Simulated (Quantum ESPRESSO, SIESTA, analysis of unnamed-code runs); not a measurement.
# Ge_Ga in GaN (F-43m): levels and formation energies (SIESTA)

Question: at which Fermi levels does Ge_Ga in GaN (F-43m) change its charge? Model: a cell of 54 host atoms with 1 Ga taken out and 1 Ge put in.

Calculated with SIESTA 5.4.2; SIESTA numerical-orbital DFT, PBEsol, DZP basis, PseudoDojo 0.4.1 potentials converted to PSML; charged supercells in a uniform background, point-charge correction with alignment at far sites.

## (1) Set-up

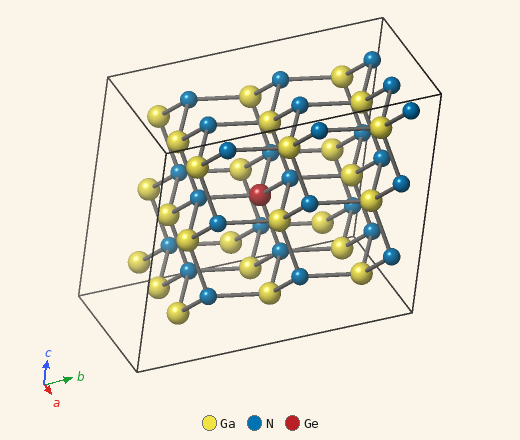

The starting structure, seen slightly off an axis (gallium yellow, nitrogen blue, germanium red).

The cell holds 54 atoms: 26 Ga, 27 N and 1 Ge. Its edges and angles: a = 9.607 Å, b = 9.607 Å, c = 9.607 Å, α = 60.0°, β = 60.0°, γ = 60.0°. It derives from GaN (space group F-43m). Nearest the centre at fractional (0.333, 0.667, 0.667): Ge35 at 0.00 Å, N18 at 1.96 Å, N34 at 1.96 Å, N30 at 1.96 Å, N36 at 1.96 Å, Ga13 at 3.20 Å, Ga5 at 3.20 Å, Ga25 at 3.20 Å.

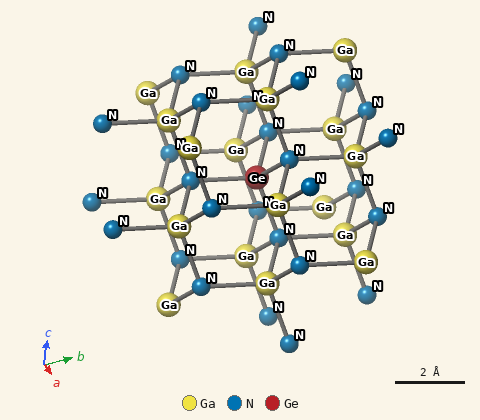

The atoms within 5 Å of the centre.

Coordinates:

```xyz
54
Lattice="0.0026 6.7935 6.7935 6.7935 0.0026 6.7935 6.7935 6.7935 0.0026" Properties=species:S:1:pos:R:3 pbc="T T T"
Ga   -0.0002   -0.0002   -0.0002
N     1.1321    1.1321    1.1321
Ga    2.2643    2.2643    0.0007
N     3.3966    3.3966    1.1330
Ga    4.5288    4.5288    0.0016
N     5.6611    5.6611    1.1338
Ga    2.2643    0.0007    2.2643
N     3.3966    1.1330    3.3966
Ga    4.5288    2.2652    2.2652
N     5.6611    3.3975    3.3975
Ga    6.7933    4.5297    2.2660
N     7.9256    5.6620    3.3983
Ga    4.5288    0.0016    4.5288
N     5.6611    1.1338    5.6611
Ga    6.7933    2.2660    4.5297
N     7.9256    3.3983    5.6620
Ga    9.0578    4.5305    4.5305
N    10.1901    5.6628    5.6628
Ga    0.0007    2.2643    2.2643
N     1.1330    3.3966    3.3966
Ga    2.2652    4.5288    2.2652
N     3.3975    5.6611    3.3975
Ga    4.5297    6.7933    2.2660
N     5.6620    7.9256    3.3983
Ga    2.2652    2.2652    4.5288
N     3.3975    3.3975    5.6611
Ga    4.5297    4.5297    4.5297
N     5.6620    5.6620    5.6620
Ga    6.7942    6.7942    4.5305
N     7.9264    7.9264    5.6628
Ga    4.5297    2.2660    6.7933
N     5.6620    3.3983    7.9256
Ga    6.7942    4.5305    6.7942
N     7.9264    5.6628    7.9264
Ge    9.0586    6.7950    6.7950
N    10.1909    7.9273    7.9273
Ga    0.0016    4.5288    4.5288
N     1.1338    5.6611    5.6611
Ga    2.2660    6.7933    4.5297
N     3.3983    7.9256    5.6620
Ga    4.5305    9.0578    4.5305
N     5.6628   10.1901    5.6628
Ga    2.2660    4.5297    6.7933
N     3.3983    5.6620    7.9256
Ga    4.5305    6.7942    6.7942
N     5.6628    7.9264    7.9264
Ga    6.7950    9.0586    6.7950
N     7.9273   10.1909    7.9273
Ga    4.5305    4.5305    9.0578
N     5.6628    5.6628   10.1901
Ga    6.7950    6.7950    9.0586
N     7.9273    7.9273   10.1909
Ga    9.0595    9.0595    9.0595
N    10.1918   10.1918   10.1918
```

Screening for the image-charge correction: ε∞ = 6.13, ε0 = 10.76, from a response run on this crystal (DFPT, PBEsol, Quantum ESPRESSO) at that run's own cell.

The cell's shortest repeat is 9.6 Å.

The primitive cell was relaxed at this level beforehand, to 23.21 Å³.

The defect-free supercell was relaxed beforehand, from displaced atoms: they ended at most 0.01 Å from the sites they started about, so the symmetric structure holds.

## (2) Band edges

Levels are counted from the valence top, which comes from the unit cell, dense mesh; the energy of the host comes from the defect-free supercell at the defects' own k-points, so that the host's part of the sampling error cancels.

Contents of host.fdf:

```
SystemName                      GaN
SystemLabel                     host
NumberOfSpecies                 2
NumberOfAtoms                   2
%block ChemicalSpeciesLabel
  1   31 Ga
  2    7 N
%endblock ChemicalSpeciesLabel
LatticeConstant                 1.0 Ang
%block LatticeVectors
     0.000875000     2.264491000     2.264491000
     2.264491000     0.000875000     2.264491000
     2.264491000     2.264491000     0.000875000
%endblock LatticeVectors
AtomicCoordinatesFormat         Fractional
%block AtomicCoordinatesAndAtomicSpecies
    -0.000042385    -0.000042385    -0.000042385  1
     0.249919368     0.249919368     0.249919368  2
%endblock AtomicCoordinatesAndAtomicSpecies
%block kgrid.MonkhorstPack
   12   0   0  0.00
    0  12   0  0.00
    0   0  12  0.00
%endblock kgrid.MonkhorstPack
XC.Functional                   GGA
XC.Authors                      PBEsol
PAO.BasisSize                   DZP
PAO.EnergyShift                 0.005 Ry
Mesh.Cutoff                     300 Ry
OccupationFunction              FD
ElectronicTemperature           0.01 eV
MaxSCFIterations                150
SCF.MustConverge                true
SCF.Mixer.Method                Pulay
SCF.Mixer.Weight                0.2
SCF.Mixer.History               10
SCF.DM.Tolerance                1.0e-4
SCF.H.Tolerance                 1.0e-3 eV
WriteForces                     true
Charge.Mulliken                 end
```

Launch:

```sh
$ OMP_NUM_THREADS=1 siesta host.fdf > host.out
```

The program printed:

```text
Version         : 5.4.2

                           ***********************
                           *  WELCOME TO SIESTA  *
                           ***********************

[...]
reinit: Reading from file host.fdf

reinit: -----------------------------------------------------------------------
reinit: System Name: GaN
reinit: -----------------------------------------------------------------------
reinit: System Label: host
reinit: -----------------------------------------------------------------------

initatom: Reading input for the pseudopotentials and atomic orbitals ----------
Species number:   1 Atomic number:   31 Label: Ga
Species number:   2 Atomic number:    7 Label: N

[... pseudopotential checks and orbital generation ...]

prinput: Basis input

PAO.BasisType split

%block ChemicalSpeciesLabel
    1   31 Ga                      # Species index, atomic number, species label
    2    7 N                       # Species index, atomic number, species label
%endblock ChemicalSpeciesLabel

%block PAO.Basis                 # Define Basis set
# WARNING: This information might be incomplete!
[...]
(Free)E + p*V (eV/cell)    -2359.2450
Target enthalpy (eV/cell)    -2359.2365
[...]
siesta: Final energy (eV):
siesta:  Band Struct. =    -300.928224
siesta:       Kinetic =    1897.633525
siesta:       Hartree =     592.178091
siesta:         Exch. =    -607.176754
siesta:         Corr. =     -39.278050
siesta:   Exch.-corr. =    -646.454804
siesta:  Ion-electron =   -2924.813018
siesta:       Ion-ion =   -1277.780327
siesta:         Total =   -2359.236533
siesta:         Fermi =      -5.464931
[...]
siesta: Stress tensor (static) (eV/Ang**3):
siesta:     0.000363   -0.000197   -0.000197
siesta:    -0.000197    0.000363   -0.000197
siesta:    -0.000197   -0.000197    0.000363
[...]
siesta: Cell volume =         23.210794 Ang**3
[...]
siesta: Pressure (static):
siesta:                Solid            Molecule  Units
siesta:          -0.00000396         -0.00000242  Ry/Bohr**3
siesta:          -0.00036322         -0.00022202  eV/Ang**3
siesta:          -0.58193601         -0.35572156  kBar
[...]
mulliken: Qtot =       18.000

Mulliken Atomic Populations:
Atom #   charge [q] valence [e]  Species
     1     0.862956   12.137044  Ga
     2    -0.862956    5.862956  N
 Total     0.000000

Job completed
```

Run time: 48 s. Hardware: 1 MPI rank of Arm Neoverse V1, shared host; peak memory 0.21 GiB.

The gap at this level is 1.65 eV.

Test of the sampling: at one point at (¼, ¼, ¼) the host's energy lies 74 meV an atom above its value on the primitive cell's dense mesh, too far, so all defect runs take a 2×2×2 mesh.

[end of part 1 of 3]

[Logs are printed without paths, hosts, clocks, repeated set-up lines and the standing remarks that a program may print on its own settings, such as how far it seeks lower states.]

[Hosts, paths, dates, database ids (printed as entryN), source tags and the programs' standing remarks are cut or masked in the printed files.]

[For some hosts the program warned that the k-mesh of the response run may be too coarse for force constants and the static dielectric constant; such warnings are not shown here.]

[Charge tables in the logs are Mulliken or Hirshfeld populations, whose sizes and signs can differ; where basis functions stand at a vacancy, SIESTA counts their charge against the missing atom's valence.]

[In relaxation paths of CP2K, step 0 can be the structure after the first move, since the trajectory file begins there, and the last row can be the final structure solved once more.]

[This study's Quantum ESPRESSO runs used version 7.5.]
